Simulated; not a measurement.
# AlN (P6_3mc): B_i (void), q = 0, part 2 of 2

Wanted: the geometry of B_i (void) at charge 0 in AlN (P6_3mc), and the states that it brings. We take a cell of 72 host atoms with 1 B put in.

Plane-wave PAW DFT, r2SCAN; relaxation and single points of a defect supercell.

So far: The starting structure; Geometry, r2SCAN.

### 2. Geometry, r2SCAN (continued)

Level of this step: plane-wave PAW DFT, r2SCAN; relaxation of all atoms of a defect supercell; PAW set soft_1.

Step by step:

```tsv
step	energy less that of the first step (eV)	largest force component (eV/Å)
1	0.0000	2.8323
2	-2.5721	2.3341
3	-4.2274	1.8187
4	-4.5483	1.0154
5	-4.9051	0.5036
6	-4.9747	0.7279
7	-5.2403	1.0110
8	-5.3719	1.1111
9	-5.5734	0.5735
10	-5.7629	1.0628
11	-6.0029	0.4685
12	-6.1278	0.9617
13	-6.1269	0.2863
14	-6.1576	0.1417
15	-6.1329	0.3196
16	-6.1594	0.0476
17	-6.1599	0.0312
18	-6.1600	0.0449
19	-6.1600	0.0033
20	-6.1600	0.0035
```

Relaxation steps 13, 15 were tried and not accepted.

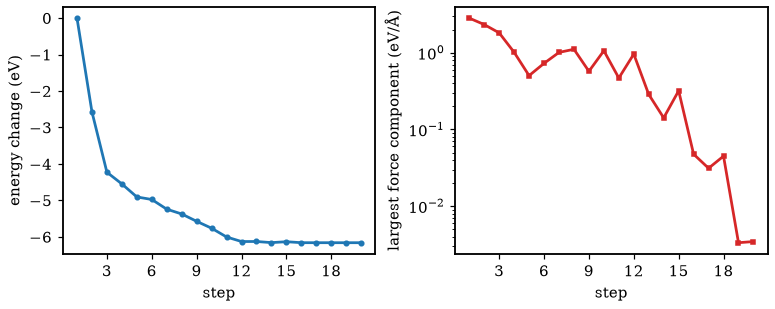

Energy and largest force along the relaxation.

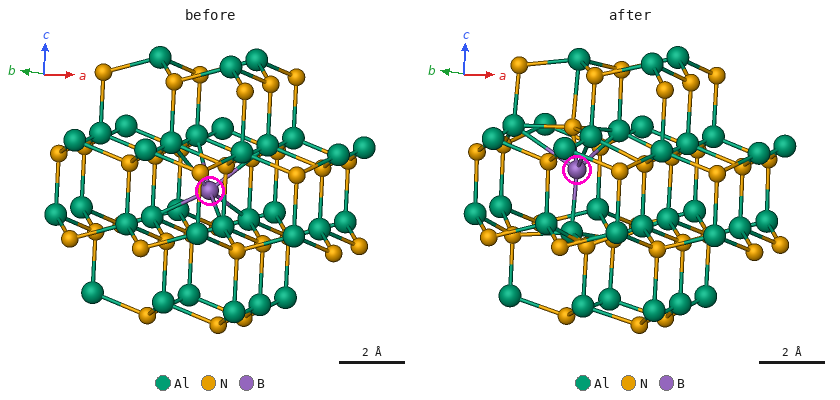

Before and after: the atoms that start within 5 Å of the centre. B73, which moves most, is ringed if it is among them.

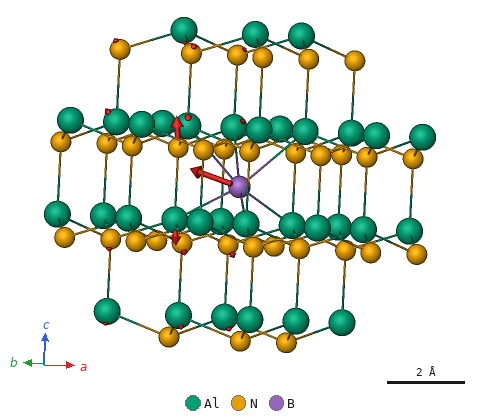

Displacements in the relaxation from the typed sites near the centre, scaled, the mean shift taken out; the longest in the cell stands for 1.76 Å.

The atoms that moved most (Å, from the sites as typed, ahead of the random displacement, the mean shift of all atoms taken out):

```tsv
atom	dx	dy	dz	length
B73	-1.414	0.943	0.470	1.763
N43	-0.095	-0.064	0.840	0.848
Al41	0.046	-0.021	-0.521	0.524
Al42	-0.150	0.050	0.165	0.228
N68	0.106	0.027	-0.200	0.228
Al34	-0.020	-0.172	0.146	0.227
N36	0.036	-0.090	-0.168	0.194
N40	0.027	-0.115	0.124	0.171
```

The largest force component ends at 0.0035 eV/Å, within the tolerance of 0.02 eV/Å. The energy fell by 6.16 eV, counted from the randomly displaced start.

Neighbours of B73 at the end:

```tsv
atom	distance (Å)
N43	1.345
Al41	1.945
Al66	2.121
Al34	2.356
Al42	2.393
N68	2.822
N44	2.883
N36	2.912
```

Among the atoms that came to bonding distance: N43–B73 1.34 Å (from 2.03).

### 3. Single point on the relaxed structure

The relaxed structure is kept and the sampling changed to a 2×2×2 shifted mesh. This run also reports how far each state near the gap is spread, and the spin density at the nuclei.

The sampling is now a 2×2×2 shifted mesh.

Input file q0_M1.point/input.yaml:

```yaml
crystal:
  checkpoint: "../q0_M1.relax.run"
  host: checkpoint
basis:
  ecutwfc: 500
  xc_grid: 2
hamiltonian:
  xc: r2scan
  pseudopotentials: { kind: paw, paw: { folder: soft_1 } }
kpoints:
  mp_grid: { grid: [2, 2, 2], shift: [0.5, 0.5, 0.5] }
magnetization:
  spin_polarized: true
  initial_magnetization: 1
  spin_locking: { lock_magnetization: hard }
scf:
  occupations: { method: fermi_dirac, width: 0.01 }
  max_iter: 60
output:
  forces: true
  eigenvalues: true
  charged_corrections:
    epsilon: [4.49, 4.49, 4.72]
    static_epsilon: [8.15, 8.15, 9.65]
    defect_position: [0.666667, 0.666667, 0.345]
  eigenstates: { localisation: true }
  populations: true
  efg: {}
checkpoint:
  read: "../q0_M1.relax.run"
  write: "../q0_M1.point.run"
  compress: false
  write_wavefunctions: false
  write_every: 100000
```

The run is started by

```sh
$ dft run input.yaml --threads 4 --pin off --max-ram 7536MiB --backend cpu --events-out ev --progress --plain --runs-dir out
```

Numbers of over 12 decimals in the logs are rounded to 6 here.

Output:

```text
[...]
crystal.checkpoint: the structure is that of <dir>, a `relax` run, at its step 20: its result, under r2scan at a charge of 0 e; 73 atoms read, 0 with a starting moment; crystal.structure_sha256 for this input is
[...]
Crystal: 73 atoms, lattice volume = 748.907 Å³
Basis set: ecut = 500 eV, 18913 PW (Γ), exchange–correlation on 144×144×150 points (8 copies of the dense FFT grid, shifted against one another)
Bands: 219, of which v1, the nominal top of the filled ones, is band 146 counted from 1 (145 counted from 0)
Symmetry: 1 space group operations
[...]
k-points: 4 of 8 (time reversal used)
[...]
Stability of the state it starts from, as read at its close in the collinear treatment: not read, because the mixer in use, unlike msr1, does not test its closes by its own steps (another_mixer); its run was given moments
Starting moments: Σ|m| = 1 μB on 73 of 73 sites; this step starts from the density that it was given
[...]
SCF iter  12: F=-33575.540000 eV  HF=-33575.540000 eV  |F-HF|=1.75e-10  |Δ(HF+E_count)|=  2.98e-10  Δρ=2.29e-7 (↑2.29e-7 ↓2.27e-7)  dr2=1.02e-9  dr2_τ=1.11e-11  dr2_m=3.57e-11  M=1.000 μB ∫|m|=1.137 μB  ethr=2.07e-12  ⟨swp⟩=3.0  Hψ=3968  notcnv=0
SCF 1 converged in 12 iterations: F = -33575.540000 eV  dr2 = 1.02e-9
[...]
this state was not tested for a lower state beside it, because the mixer in use, unlike msr1, does not test its closes by its own steps (another_mixer; see scf.mixing.algorithm and scf.lower_state_search)
SCF converged after 12 iterations
Magnetization: 1.0000 μB (146.0000 up, 145.0000 down)
Absolute magnetization: 1.1398 μB (∫|ρ↑−ρ↓|, with the PAW one-centre terms)
[...]
Per-site moments (μB) at R_I (Å): [(1.7189705212847124e-5, 0.776286), (0.00150715, 0.771407), (-0.000210675, 0.777251), [... 70 left out ...]
Free energy (F): -33575.540000 eV
[...]
Internal energy: -33575.540000 eV  (E = F + TS)
E sigma→0 (E₀):  -33575.540000 eV
Fermi energy:    10.633250 (↑ 10.633250, ↓ 9.420114) eV
[...]
--- Forces (eV/Å), atoms counted from 1 ---
  atom   1  Al     0.02436306    -0.01693016    -0.01898326
  atom   2  Al    -0.00101367     0.00750679    -0.02083548
  [... 30 atoms left out ...]
  atom  33  Al     0.03787255    -0.02679610    -0.02079034
  [... 1 atom left out ...]
  atom  35  N      0.02950874    -0.02057779     0.01562663
  atom  36  N     -0.03542100     0.05119013     0.03529489
  [... 4 atoms left out ...]
  atom  41  Al     0.00397012     0.00121707    -0.03195365
  [... 16 atoms left out ...]
  atom  58  Al    -0.03061867     0.02907669    -0.02384235
  [... 1 atom left out ...]
  atom  60  N     -0.04687241     0.02508529     0.01671764
  [... 4 atoms left out ...]
  atom  65  Al     0.02519968    -0.01464107    -0.00643382
  atom  66  Al    -0.01454653    -0.05470535    -0.02925618
  atom  67  N      0.06901522    -0.01972025     0.03278741
  [... 5 atoms left out ...]
  atom  73  B      0.05616824     0.05603729     0.04123473
  max |Σ_I F_I| component: 3.09e-2 eV/Å
--- PAW observables at the nuclei: V_zz in 10²¹ V/m², potentials from the cell's mean, atoms counted from 1 ---
  [... 64 lines on atoms farther from the defect left out ...]
  atom  33  Al V_zz =    +0.964294   η = 0.4114   by run symmetry: allowed
            electrostatic potential = -1230.926186 V   contact ρ = 10108.129083 e/Å³   contact ρ_s (e/Å³): all electrons -0.004402, valence -0.004335
  [... 2 lines on atoms farther from the defect left out ...]
  atom  35  N  V_zz =    -0.327823   η = 0.4618   by run symmetry: allowed
[...]
atom  36  N  V_zz =    -1.444333   η = 0.6954   by run symmetry: allowed
[...]
atom  41  Al V_zz =    +0.607112   η = 0.2380   by run symmetry: allowed
[...]
atom  58  Al V_zz =    +0.416808   η = 0.8620   by run symmetry: allowed
[...]
atom  60  N  V_zz =    +0.196344   η = 0.7135   by run symmetry: allowed
[...]
atom  65  Al V_zz =    +0.948232   η = 0.6356   by run symmetry: allowed
[...]
atom  66  Al V_zz =    +3.062363   η = 0.2788   by run symmetry: allowed
[...]
atom  67  N  V_zz =    -0.240452   η = 0.9462   by run symmetry: allowed
[...]
atom  73  B  V_zz =    +4.046569   η = 0.6375   by run symmetry: allowed
[...]
--- Band table (eV; the first three rows and the last of 8) ---
[...]
[... further k-points left out ...]
--- Löwdin populations: 73 sites ---
  site symbol       q [e]    m [muB]
     0     Al      1.8668     0.0001
     1     Al      1.8674     0.0055
  [... 30 atoms left out ...]
    32     Al      1.8565     0.0004
  [... 1 atom left out ...]
    34      N      6.0557     0.0001
    35      N      6.0694     0.0240
  [... 4 atoms left out ...]
    40     Al      1.9835     0.0030
  [... 16 atoms left out ...]
    57     Al      1.8606     0.0009
  [... 1 atom left out ...]
    59      N      6.0675    -0.0002
  [... 4 atoms left out ...]
    64     Al      1.8532    -0.0014
    65     Al      1.8548     0.0614
    66      N      6.0584     0.0216
  [... 5 atoms left out ...]
    72      B      3.3593     0.5480
  spilling = 0.008590 (of n_electrons = 291.000000)
```

It took 3.7 min on 4 threads of Arm Neoverse V1, shared host; peak memory 4.6 GiB.

Under r2SCAN at a 2×2×2 shifted mesh the largest force component on this structure is 0.07 eV/Å.

States next to the filling edge at the first k-point, on the run's own zero (eigenstates.tsv). The participation number counts the atoms that a state is spread over, of 73; bands count from 0.

```tsv
spin	band	energy (eV)	occupation	participation	largest share on	share
down	139	6.501	1.00	34.6	N47	0.06
down	140	6.644	1.00	41.2	N71	0.04
down	141	6.673	1.00	35.1	N44	0.07
down	142	6.697	1.00	34.9	N55	0.06
down	143	6.808	1.00	41.6	N47	0.05
down	144	7.600	1.00	7.1	B73	0.30
down	145	11.259	0.00	4.9	B73	0.42
down	146	11.620	0.00	6.4	B73	0.36
down	147	12.908	0.00	47.6	Al42	0.05
down	148	13.076	0.00	65.0	Al26	0.03
down	149	13.184	0.00	65.0	Al53	0.03
up	140	6.637	1.00	40.9	N71	0.04
up	141	6.665	1.00	36.3	N44	0.06
up	142	6.684	1.00	35.3	N47	0.05
up	143	6.796	1.00	42.3	N47	0.05
up	144	7.348	1.00	8.8	B73	0.25
up	145	10.114	1.00	5.1	B73	0.39
up	146	11.136	0.00	4.7	B73	0.43
up	147	12.897	0.00	48.0	Al42	0.05
up	148	13.056	0.00	65.5	Al26	0.03
up	149	13.157	0.00	65.8	N19	0.02
up	150	13.277	0.00	62.8	Al37	0.03
```

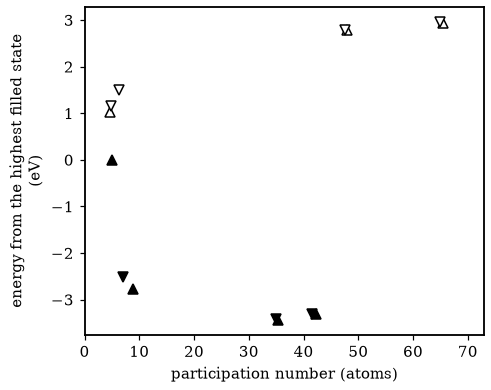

States next to the filling edge at the first k-point: energy against spread. Filled marks are occupied, open marks empty; triangles up and down are the spins.

Under r2SCAN at the first k-point of a 2×2×2 shifted mesh, the highest filled state is spin up, spread over 5 of 73 atoms, and the lowest empty one, 1.02 eV above it, is spin up, spread over 5 of 73 atoms.

Valence electrons by atom (Löwdin), nearest atoms first, with the excess over far atoms of the same element, which can also hold differences between inequivalent host sites (the log counts sites from 0):

```tsv
atom	distance from the centre (Å)	electrons	excess
B73	1.76	3.359	-
N35	2.02	6.056	-0.015
Al33	2.04	1.857	-0.003
N67	2.04	6.058	-0.012
Al65	2.05	1.853	-0.006
Al41	2.28	1.984	0.124
Al58	2.37	1.861	0.001
N60	2.39	6.068	-0.003
```

The largest moments in the atoms' spheres: B73 0.10, N43 0.07, N51 0.02, N36 0.02, N67 0.02, N68 0.02 μB.

Contact couplings A = (2/3) μ0 ge μB gN μN ρs / (2S h), for each element's most abundant magnetic isotope:

```tsv
atom	isotope	distance from the centre (Å)	contact spin density (e/Å³)	A (MHz)
Al66	27Al	2.47	0.418	72.3
B73	11B	1.76	0.0893	19.0
N51	14N	3.72	0.255	12.2
Al2	27Al	4.97	0.0697	12.0
Al41	27Al	2.28	-0.0638	-11.0
N67	14N	2.04	0.230	11.0
N43	14N	2.57	0.219	10.5
Al70	27Al	4.03	0.0594	10.3
Al18	27Al	3.91	0.0573	9.9
N36	14N	2.48	0.175	8.4
```

From the caveats of place-levels on the r2SCAN run of this state at a 2×2×2 shifted mesh, each cut to its opening words:

- charge 0 (1 μB): its alignment with the host at atomic sites is doubtful: the mean over the far sites moves by -0.0633 eV from their farther parts to their nearer, more than [...]
- charge 0 (1 μB): its displacements don't fall off away from the defect: farther atoms stand 0.03 Å off the host's places
- charge 0 (1 μB): flagged: stability check not made

### 4. Outcome

| Property | Result |
| --- | --- |
| charge | 0 |
| total moment | 1.00 μB, locked in the input |
| energy gained in the first finished relaxation of this state as set up | 6.16 eV, from the start as set up |
| largest displacement from the places given at the start | 1.76 Å |
| neighbours of B73 | N 1.34, Al 1.94, Al 2.12, Al 2.36, Al 2.39, N 2.82 Å |
| highest filled state at the first k-point | spin up, spread over 5 of 73 atoms |
| lowest empty state at the first k-point | 1.02 eV above it, spin up, spread over 5 of 73 atoms |
| largest contact hyperfine coupling | 72 MHz (27Al, Al66) |

In words: At charge 0 the cell relaxes by 6.16 eV from its start (a figure that depends in part on that start) in its first finished relaxation; after the last one (r2SCAN) atoms stand up to 1.76 Å from the places given at the start; at the first k-point the highest filled state is spread over 5 of 73 atoms and the lowest empty one lies 1.02 eV above it. place-levels (r2SCAN) holds charge 0 at 1 μB, and puts (+1/0) at 2.87 eV and (0/−1) at 4.03 eV above the valence top, with a gap of 4.88 eV. The energy fell by 6.160 eV from the randomly displaced start; against the sites as typed, B73 ends farthest off, by 1.76 Å, once the mean shift is taken out. B73 ends 1.76 Å from where it was put, so the defect's name tells the start alone. What this leaves open: r2SCAN makes the gap too small and tends to spread out bound carriers.

[Logs are printed without paths, hosts, clocks, repeated set-up lines and the standing remarks that a program may print on its own settings, such as how far it seeks lower states.]

[Hosts, paths, dates, database ids (printed as entryN), source tags and the programs' standing remarks are cut or masked in the printed files.]

[A defect's name tells the site on which it was built; relaxed atoms can leave that site.]

[For some hosts the program warned that the k-mesh of the response run may be too coarse for force constants and the static dielectric constant; such warnings are not shown here.]
